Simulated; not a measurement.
# HCl (I4/mmm): phonon inputs changed

Which inputs matter for the phonons of HCl (I4/mmm), and which break the run?

Calculated with an electronic-structure code; DFT PBEsol, scalar-relativistic, plane waves, PAW.

The database entry behind the starting cell is an old determination (1933), so it need not match the best structure at ambient conditions.

## Step 1: Starting point

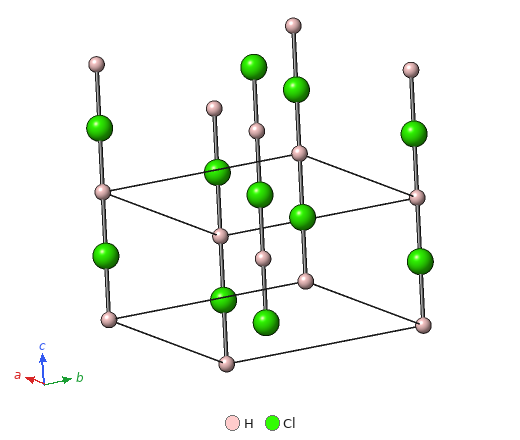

The starting structure, seen from a free direction (hydrogen pink, chlorine green). 1×1×2 cells are drawn. This picture shows the conventional cell, with its axes. Some periodic images of atoms are drawn too.

## Step 2: Modes at Γ

The cell comes from relaxations at this level that are not shown. The zone centre comes first: it holds the modes that light can see, as far as symmetry allows. The response to a homogeneous field gives the Born charges and the dielectric tensor, and its change with displacement the Raman tensors.

The input, input.yaml:

```yaml
crystal:
  lattice:
    - [0.0, 3.7676009632, 3.7677657129]
    - [1.5335275155, 0.0, 3.7677657129]
    - [1.5335275155, 3.7676009632, 0.0]
  atoms:
    - { symbol: H, position: [0.0, 0.0, 0.0] }
    - { symbol: Cl, position: [0.5, 0.5, 0.5] }
kpoints:
  mp_grid: { grid: [8, 8, 8] }
hamiltonian:
  xc: pbesol
scf:
  occupations: { method: fixed }
output:
  eigenvalues: true
phonons:
  method: dfpt
  dielectric: true
  rigid_motions: translations
  raman: true
```

The run is started by

```bash
$ dft run input.yaml --threads 4 --pin off --max-ram 7168MiB --backend cpu --events-out ev --progress --plain --runs-dir out
```

Numbers of over 12 decimals in the logs are rounded to 6 here.

Output:

```text
Warning: 8 symmetry operations that the atoms keep within the bar at which the run's group was sought (crystal.symmetry.tolerance 1.0e-5, or twice it) were not taken beside the 8 unitary ones that the detection took (of a slab, those that keep its plane). If the more symmetric cell is meant, write the vectors of crystal.lattice to more decimals, or, with the positions in fractional coordinates, give it by lengths and [...]
Engine: dft, aarch64-unknown-linux-gnu
Pseudopotentials: kind: paw
Pseudopotential: H, paw, valence charge 1, recommended cutoff 420 eV (normal), H.paw
Pseudopotential: Cl, paw, valence charge 7, recommended cutoff 420 eV (normal), Cl.paw
Functional definition: PBEsol
  exchange = pbesol_x
  correlation = pbesol_c
Crystal: 2 atoms, lattice volume = 43.538 Å³
Basis set: ecut = 420 eV, 821 PW (Γ), exchange–correlation on 72×72×72 points (8 copies of the dense FFT grid, shifted against one another)
Bands: 8, of which v1, the nominal top of the filled ones, is band 4 counted from 1 (3 counted from 0)
Symmetry: 8 space group operations
k-points: 260 of 512 (irreducible under 1 space group operation, time reversal used)
Non-local potential: H, projectors of the file, l = 0: 2, l = 1: 1
Non-local potential: Cl, projectors of the file, l = 0: 2, l = 1: 2, l = 2: 2
PAW form: soft (Blöchl's): semilocal exchange-correlation on the pseudo side does not see the compensation charge
PAW frozen core: Cl, regenerated for the run's functional, and the local potential with it (the file was generated under x = pbe(κ = 0.804, μ = 0.219515), c = pbe(β = 0.066725))
PAW one-centre angular grid: H, 110 points (default); XC on 64 Gauss nodes
PAW one-centre angular grid: Cl, 110 points (default); XC on 64 Gauss nodes
Initial density: superposition of atomic densities (neutral atoms: chi_scale 0, normalization atom), corrected by the library's trained network
Initial wavefunctions: pseudopotential atomic-orbital guess
Functional: x = pbesol(κ = 0.804, μ = 0.123457), c = pbesol(β = 0.046)
SCF iter   1: F=—  HF=-1076.903370 eV  |F-HF|=—  |Δ(HF+E_count)|=         —  Δρ=6.73e-3  dr2=9.04e-3  ethr=1.77e-3  ⟨swp⟩=5.2  Hψ=14813  notcnv=0  defer=476
preconditioner: auto → none  [insulator: Δε(μ)=2.950 eV  Ē_g=14.930 eV  n_scr=4 (ndim 8)  ℏωp=15.9 eV  f_vac=0.179  ε∞_Penn≈2.1]
SCF iter   2: F=—  HF=-1076.902052 eV  |F-HF|=—  |Δ(HF+E_count)|=   1.32e-3  Δρ=2.80e-3  dr2=1.53e-3  ethr=1.13e-4  ⟨swp⟩=2.0  Hψ=4680  notcnv=0  defer=519
SCF iter   3: F=—  HF=-1076.902011 eV  |F-HF|=—  |Δ(HF+E_count)|=   4.04e-5  Δρ=4.25e-4  dr2=6.89e-5  ethr=1.92e-5  ⟨swp⟩=3.0  Hψ=3548  notcnv=0  defer=520
SCF iter   4: F=—  HF=-1076.901996 eV  |F-HF|=—  |Δ(HF+E_count)|=   1.52e-5  Δρ=7.28e-5  dr2=1.19e-6  ethr=8.61e-7  ⟨swp⟩=2.5  Hψ=3352  notcnv=0  defer=341
SCF iter   5: F=—  HF=-1076.902001 eV  |F-HF|=—  |Δ(HF+E_count)|=   5.52e-6  Δρ=1.21e-5  dr2=6.37e-8  ethr=1.49e-8  ⟨swp⟩=2.7  Hψ=3195  notcnv=0  defer=25
SCF iter   6: F=—  HF=-1076.902002 eV  |F-HF|=—  |Δ(HF+E_count)|=   1.66e-7  Δρ=3.15e-6  dr2=3.95e-9  ethr=7.96e-10  ⟨swp⟩=2.3  Hψ=3005  notcnv=0  defer=99
SCF iter   7: F=-1076.902002 eV  HF=-1076.902002 eV  |F-HF|=2.73e-12  |Δ(HF+E_count)|=  7.24e-10  Δρ=1.39e-7  dr2=8.30e-12  ethr=1.25e-12  ⟨swp⟩=7.6  Hψ=15616  notcnv=0
SCF 1 converged in 7 iterations: F = -1076.902002 eV  dr2 = 8.30e-12
  greatest PAW one-centre occupation: 0.897 electrons in one spin orbital (limit 2), on the Cl atom at site 1 (counted from 0), in its partial waves of l = 0
NSCF: frozen V_eff on 1 k-points
DFPT response loops at Γ: preconditioner auto → none (the input reference at scf.mixing.eps_inf says where Resta's filter doesn't serve); β = 0.50; Broyden in place of MSR1
── the response to a field inside a basis, on 20×20×20 k-points: an SCF that follows is theirs, and a resumed run solves both again ──
Bands: 5, of which v1, the nominal top of the filled ones, is band 4 counted from 1 (3 counted from 0)
k-points: 4000
Initial density: handed on by an earlier stage of this run
Initial wavefunctions: pseudopotential atomic-orbital guess (no wavefunctions were taken with the density)
Eigensolver: Dense (4000 Hₖ)
SCF iter   1: F=—  HF=-1076.914074 eV  |F-HF|=—  |Δ(HF+E_count)|=         —  Δρ=7.91e-4  dr2=1.47e-4  ethr=1.00e-1
preconditioner: auto → none  [insulator: Δε(μ)=2.941 eV  Ē_g=11.973 eV  n_scr=4 (ndim 8)  ℏωp=15.9 eV  f_vac=0.180  ε∞_Penn≈2.8]
SCF iter   2: F=—  HF=-1076.914033 eV  |F-HF|=—  |Δ(HF+E_count)|=   4.14e-5  Δρ=2.84e-4  dr2=1.39e-5  ethr=1.84e-6
SCF iter   3: F=—  HF=-1076.914029 eV  |F-HF|=—  |Δ(HF+E_count)|=   3.35e-6  Δρ=6.51e-5  dr2=7.68e-7  ethr=1.74e-7
SCF iter   4: F=—  HF=-1076.914029 eV  |F-HF|=—  |Δ(HF+E_count)|=   1.51e-7  Δρ=4.22e-6  dr2=2.13e-9  ethr=9.60e-9
SCF iter   5: F=-1076.914029 eV  HF=-1076.914029 eV  |F-HF|=9.25e-11  |Δ(HF+E_count)|=   2.83e-9  Δρ=6.89e-7  dr2=4.41e-11  ethr=2.66e-11
SCF 1 converged in 5 iterations: F = -1076.914029 eV  dr2 = 4.41e-11
DFPT response loops at Γ: mixed as the last ones told, above
DFPT response loops at Γ: mixed as the last ones told, above
WARN: field response: the Raman tensors and χ⁽²⁾ stand inside a basis, whose 20×20×20 points do not settle the susceptibility there: take them as unconverged, whatever they are read to err by, and compare with a denser kpoints.mp_grid
WARN: field response: inside a basis, on 20×20×20 points, no mesh in reach settles it: take ε∞, Z* and everything formed from them with what they may err, as stated (eps_inf_uncertainty, zstar_uncertainty_e), and compare with field_mesh: kpoints on a denser kpoints.mp_grid
WARN: field response: ε∞ stands inside a basis, on 20×20×20 points; the force constants stand on the 8×8×8 k-mesh, whose period is 9.34 times the interband length at k = (0.0000, -0.5000, -0.5000), direct gap 3.367 eV, under 14: take them and everything formed from them as unconverged, and compare with a denser kpoints.mp_grid
SCF converged after 7 iterations
Free energy (F): -1076.902002 eV
Harris-Foulkes:  -1076.902002 eV  (|F-HF|=2.73e-12)
Internal energy: -1076.902002 eV  (E = F + TS)
E sigma→0 (E₀):  -1076.902002 eV
Fermi energy:    -2.491264 eV
--- Per-component energies (eV) ---
  E_band       = -57.671392
  E_kinetic    = 172.396007
  E_local      = -364.516098  (includes V_loc(G=0)·N_el)
  E_nonlocal   = 30.325592
  E_hartree    = 116.638046
  E_xc         = -113.551364
  E_vxc        = -131.195478  (∫ρ·V_xc dr)
  E_paw        = -642.336245  (= ΣΔE_a)
  E_vpaw       = 2.043250  (= ΣTr[D̂ρ^β])
  E_aug_tail   = -0.000755  (compensation charges beyond the density's cutoff)
  E_ewald      = -275.935617
  E_core_change = 0.078432  (= ΣΔE_core)
  E_smearing   = -0.000000  (= −TS)
  E_closure    = 0.000000  (closes the sum)
  Σ components = -1076.902002   (vs F -1076.902002, Δ=0.00e0)
--- Band table (eV; the first three rows and the last of 260) ---
  k-point 0: bands = ["-16.8257", "-2.9151", "-2.9150", "-2.8520", "0.6170", "4.3209", "8.1562", "13.3820"]
  k-point 1: bands = ["-16.6408", "-4.6544", "-2.8893", "-2.8721", "2.7701", "4.7514", "8.4383", "11.5722"]
  k-point 2: bands = ["-16.1242", "-7.0916", "-2.8008", "-2.7558", "5.5629", "6.5342", "8.5395", "9.6307"]
  k-point 259: bands = ["-15.0699", "-9.7781", "-2.6060", "-2.5548", "6.1874", "7.0332", "10.3369", "11.7748"]
--- Phonons (Γ-DFPT): 6 representative perturbations + reference, on 260 of 512 k-points (Σ response iterations 24) ---
  k mesh reduced under 1 symmetry operation, with k and −k counted as one. Each operation leaves every solved perturbation unchanged. A smaller set is not considered because the run solves the response to a homogeneous field
  ASR residual: 1.916e-4 → 0.000e0 eV/Å²; symmetrization residual: 6.525e-7 eV/Å²
  ASR residual per site (eV/Å²): 7.05e-5 1.92e-4
  Γ frequencies (cm⁻¹): -1973.84 -910.98 -910.98 0.00 0.00 0.00
  ε∞ (high-frequency dielectric tensor):
        7.553653    -0.000000    -0.000000
       -0.000000     1.886252    -0.000000
       -0.000000    -0.000000     1.886216
  softest optical mode at Γ: -1973.84 cm⁻¹; the repairs (sum rule, projections) moved no ω² at Γ by more than (4.48 cm⁻¹)²
  Born effective charges Z* (e; rows j = field, columns β = displacement):
    site 0:
         6.12233   -0.00000   -0.00000
         0.00000    0.25481    0.00000
        -0.00000   -0.00000    0.25505
    site 1:
        -6.12233    0.00000    0.00000
        -0.00000   -0.25481   -0.00000
         0.00000    0.00000   -0.25505
  Z* charge neutrality: 2.958e-2 e pre-enforcement
  solved inside a basis spanned on kpoints, on 20×20×20 k-points transformed towards the longest dipole, which do not settle them: ε∞ is read to err by 1.6e-1, Z* by 2.6e-1 e (field_mesh: kpoints solves on kpoints); Z* is corrected for what the basis lacks
  Raman tensors (in the event stream and the table raman_tensors.tsv): an entry may err by 1.2e-3 Å², one of the second-order susceptibility by 2.2e-19 pm/V (basis, points and sum rule); their sum over the sites missed zero by 4.765e-21 Å² ahead of its enforcement
  optical modes at Γ without the LO–TO term, one row a degenerate level:
      ω (cm⁻¹)  modes    IR ((D/Å)²/amu)  static Raman (Å⁴/amu)  depolarisation
      -1973.84      1           882.2913                 0.0000               —
       -910.98      1             1.5283                 0.0000               —
       -910.98      1             1.5312                 0.0000               —
  optical modes at Γ + LO–TO along q̂ = [1.0000, 0.0000, 0.0000]:
      ω (cm⁻¹)  modes    IR ((D/Å)²/amu)  static Raman (Å⁴/amu)  depolarisation
       -910.98      1             1.5283                 0.0000               —
       -910.98      1             1.5312                 0.0000               —
       1351.26      1           882.2913                 0.0000               —
  optical modes at Γ + LO–TO along q̂ = [0.0000, 1.0000, 0.0000]:
      ω (cm⁻¹)  modes    IR ((D/Å)²/amu)  static Raman (Å⁴/amu)  depolarisation
      -1973.84      1           882.2913                 0.0000               —
       -910.98      1             1.5312                 0.0000               —
       -888.93      1             1.5283                 0.0000               —
  optical modes at Γ + LO–TO along q̂ = [0.0000, 0.0000, 1.0000]:
      ω (cm⁻¹)  modes    IR ((D/Å)²/amu)  static Raman (Å⁴/amu)  depolarisation
      -1973.84      1           882.2913                 0.0000               —
       -910.98      1             1.5283                 0.0000               —
       -888.89      1             1.5312                 0.0000               —
```

Wall time 13 min (4 threads of Arm Neoverse V2, shared host); peak memory 5.8 GiB; 42 min of CPU time.

Reading the cycles: dr2 is the Hartree energy of the density residual (eV), the measure of convergence; HF is the Harris–Foulkes estimate of the energy, which meets the free energy F at convergence.

This step gave:

- gap on the k-mesh: 2.888 eV
- volume per atom: 21.77 Å³
- sum-rule residual before enforcement: 1.92e-4 eV/Å²
- miss of the charge sum rule: 0.02958 e
- estimated error of the dielectric tensor: 0.1595
- estimated error of the Born charges: 0.2597 e
- point group: mmm
- highest optical mode at the zone centre (no LO-TO term): -911.0 cm⁻¹
- lowest optical zone-centre mode: -1974 cm⁻¹
- mean high-frequency dielectric constant: 3.775
- largest Born charge (third of the trace): 2.211 e
- top of the zone-centre spectrum with the field: 1351 cm⁻¹

Without the LO-TO term. Patterns of degenerate modes are one choice out of their space. The modes at Γ (shares of kinetic energy by element, %) (negative means imaginary):

```csv
mode,frequency (cm⁻¹),symmetry,H %,Cl %
1,-1973.8,B3u,97,3
2,-911.0,not assigned,97,3
3,-911.0,not assigned,97,3
4,0.0,acoustic,3,97
5,0.0,acoustic,3,97
6,0.0,acoustic,3,97
```

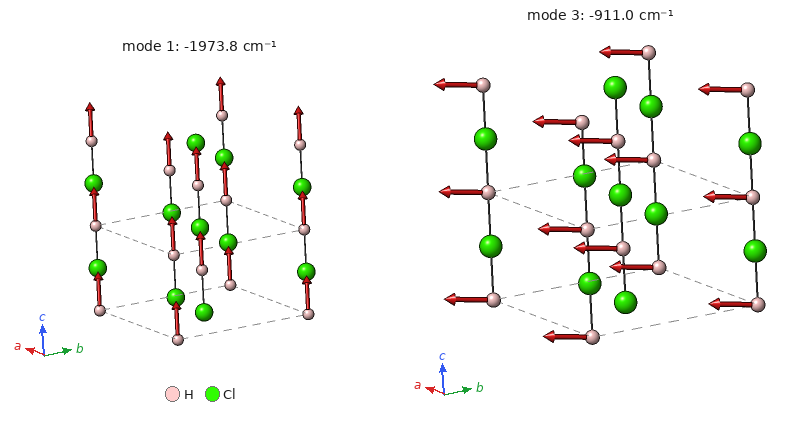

Displacement patterns of modes 1 and 3 at Γ; arrows are exaggerated. 1×1×2 conventional cells are drawn. Some periodic images of atoms are drawn too.

Before it was imposed, the acoustic sum rule was missed by 1.9e-4 eV/Å² and the charge sum rule by 0.030 e. Small misses are needed for a sound result but don't prove that mesh and cutoff are converged. The lowest optical mode is imaginary, 1973.8i cm⁻¹, so the energy falls along it.

The log warns of the k mesh: “the force constants stand on the 8×8×8 k-mesh, whose period is 9.34 times the interband length at k = (0.0000, -0.5000, -0.5000), direct gap 3.367 eV, under 14: take them and everything formed from them as unconverged”.

## Step 3: Response at finite wavevector

Stability and thermal properties need the whole zone. Linear response on a 2×2×2 q mesh gives force constants as far as a supercell of that size would, and the tensors from the zone-centre run are typed in so that the long-range dipole term is interpolated apart.

input.yaml, the sections that differ from step 2:

```yaml
phonons:
  method: dfpt
  qmesh: [2, 2, 2]
  temperatures: { t_max: 1000, t_step: 50 }
  qpath:
    path:
      - [[0.0, 0.0, 0.0], [-0.49997814, 1.093e-05, -0.49998907], [4.373e-05, 0.50002186, -0.49997814], [0.0, 0.0, 0.0], [0.0, 0.33283318, 0.33283318]]
      - [[4.373e-05, 0.66718868, -0.33281132], [4.373e-05, 0.50002186, -0.49997814]]
      - [[-0.49997814, 1.093e-05, -0.49998907], [-0.49997814, 0.25001093, -0.24998907], [2.186e-05, 0.50001093, 1.093e-05], [0.0, 0.0, 0.0]]
    npoints: 10
  non_analytic_term:
    high_frequency_dielectric_tensor: [[7.5537, 0.0, 0.0], [0.0, 1.8863, 0.0], [0.0, 0.0, 1.8862]]
    born_effective_charges:
      - { species: H, tensor: [[6.1223, 0.0, 0.0], [0.0, 0.2548, 0.0], [0.0, 0.0, 0.255]] }
      - { species: Cl, tensor: [[-6.1223, 0.0, 0.0], [0.0, -0.2548, 0.0], [0.0, 0.0, -0.255]] }
    source: "zone-centre run at this cell"
# crystal, kpoints, hamiltonian, scf, output: as in step 2
```

Output:

```text
[...]
Crystal: 2 atoms, lattice volume = 43.538 Å³
Basis set: ecut = 420 eV, 821 PW (Γ), exchange–correlation on 72×72×72 points (8 copies of the dense FFT grid, shifted against one another)
Bands: 8, of which v1, the nominal top of the filled ones, is band 4 counted from 1 (3 counted from 0)
Symmetry: 8 space group operations
k-points: 95 of 512
[...]
SCF iter   1: F=—  HF=-1076.903354 eV  |F-HF|=—  |Δ(HF+E_count)|=         —  Δρ=6.73e-3  dr2=9.03e-3  ethr=1.77e-3  ⟨swp⟩=5.2  Hψ=5361  notcnv=0  defer=168
[...]
SCF iter   7: F=-1076.902002 eV  HF=-1076.902002 eV  |F-HF|=2.50e-12  |Δ(HF+E_count)|=  7.31e-10  Δρ=1.39e-7  dr2=8.28e-12  ethr=1.00e-12  ⟨swp⟩=7.5  Hψ=5637  notcnv=0
SCF 1 converged in 7 iterations: F = -1076.902002 eV  dr2 = 8.28e-12
[...]
NSCF: frozen V_eff on 95 k-points
[...]
DFPT response loops at q = (0, 0, 0) (fractional): preconditioner auto → none (the input reference at scf.mixing.eps_inf says where Resta's filter doesn't serve); β = 0.50; Broyden in place of MSR1
[...]
WARN: phonons: 468 modes above zero would be rigid motions if what is in doubt were free, and are counted in the zero-point energy, free energy, entropy and heat capacity. With what each adds to F at 1000 K, by the weight of its row in the mesh: 2.91 cm⁻¹ (-0.000 eV; rigid weight 1.000, of which rotation 0.000), 3.38 cm⁻¹ (-0.000 eV; rigid weight 1.000, of which rotation 0.000), 5.20 cm⁻¹ (-0.000 eV; rigid weight 1.000, of which rotation 0.000), 5.97 cm⁻¹ (-0.000 eV; rigid weight 1.000, of which rotation 0.000), 6.01 cm⁻¹ (-0.000 eV; rigid weight 1.000, of which rotation 0.000), 6.97 cm⁻¹ (-0.000 eV; [rest of the remark cut]
SCF converged after 7 iterations
Free energy (F): -1076.902002 eV
[...]
Internal energy: -1076.902002 eV  (E = F + TS)
E sigma→0 (E₀):  -1076.902002 eV
Fermi energy:    -2.491264 eV
[...]
--- Band table (eV; the first three rows and the last of 95) ---
[...]
--- Phonons (Γ-DFPT): 6 representative perturbations + reference (Σ response iterations 24) ---
  ASR residual: 1.990e-4 → 0.000e0 eV/Å²; symmetrization residual: 3.774e-7 eV/Å²
  ASR residual per site (eV/Å²): 7.06e-5 1.99e-4
  Γ frequencies (cm⁻¹): -1973.84 -910.98 -910.98 0.00 0.00 0.00
--- Phonons (arbitrary-q DFPT): 5 irreducible q on the 2×2×2 mesh ---
  q = [0.0000, 0.0000, 0.0000] (star 1, of the zone-centre solve; hermiticity 5.38e-8, symmetrization 4.72e-15): -1973.84 -910.98 -910.98 -0.00 -0.00 0.00
  q = [0.0000, 0.0000, -0.5000] (star 4, 6 solved perturbations on 260 of 512 k-point pairs; hermiticity 1.64e-8, symmetrization 3.25e-15): -165.11 -164.67 455.54 647.56 653.25 1868.85
[...]
sum rule: each row above includes the acoustic sum rule's correction from the zone centre's row sums; it moved no ω² by more than (4.36 cm⁻¹)²
  mesh force constants: q→R imaginary residual 1.38e-49; ASR residual 1.990e-4 → 0.000e0 eV/Å²; symmetrization residual 1.421e-14 eV/Å²
  interpolated dispersion: 84 rows × 6 modes
  density of states and harmonic sums: on the 24×24×24 q-mesh, interpolated from the force constants of a 2×2×2 supercell (with the dipole–dipole term of supplied tensors)
  largest difference from the sums on the solved wave vectors: F 1.43e-1 eV, S 2.17e-4 and C_V 7.94e-5 eV/K
  zero-point energy: 0.120363 eV/cell   skipped modes (ω ≤ 0): 4575, of them read as no rigid motion or as one in doubt: 4572 (2.288e0 modes/cell left out, lowest -1973.85 cm⁻¹)   rigid motions above zero, counted: 468   left out of the sums: 3.81e-1 of the cell's modes: C_V's classical limit lies that fraction below 3 k_B per atom; for a crystal, a wire or a layer, F and S can be off by more, and a phonons.interpolated_qmesh denser along its periods is the remedy for the sampling
```

The job ended after 29 s (4 threads; peak memory 0.59 GiB; 1.8 min of CPU time).

Numbers from this step:

```
sum-rule residual before enforcement                    : 1.99e-4 eV/Å²
lowest frequency on the path                            : -1974 cm⁻¹
highest frequency on the path or at a solved wavevector : 1945 cm⁻¹
lowest mode on the q mesh (acoustic modes at Γ apart)   : -1974 cm⁻¹
```

Frequencies (cm⁻¹) solved at each irreducible wavevector; negative means imaginary. Frequencies by wavevector, by row:

```csv
q in reciprocal lattice units,star,mode 1,mode 2,mode 3,mode 4,mode 5,mode 6
0 0 0,1,-1974,-911,-911,0,0,0
0 0 -0.5,4,-165.1,-164.7,455.5,647.6,653.2,1869
0 -0.5 -0.5,1,-1974,-897.2,-897.2,36.5,36.5,40.4
-0.5 0 -0.5,1,-1974,-912.7,-888.9,-5.8,28.2,36.4
-0.5 -0.5 0,1,-1974,-912.7,-888.9,-5.8,28.2,36.4
```

Symmetry leaves 5 wavevectors to solve. The lowest mode among them, the acoustic zeros apart, lies at q = (-0.5, 0, -0.5) and is imaginary, 1973.8i cm⁻¹, so the energy falls along it.

[end of part 1 of 3]

[Logs are printed without paths, hosts, clocks, repeated set-up lines and the standing remarks that a program may print on its own settings, such as how far it seeks lower states.]

[Hosts, paths, dates, database ids (printed as entryN), source tags and the programs' standing remarks are cut or masked in the printed files.]
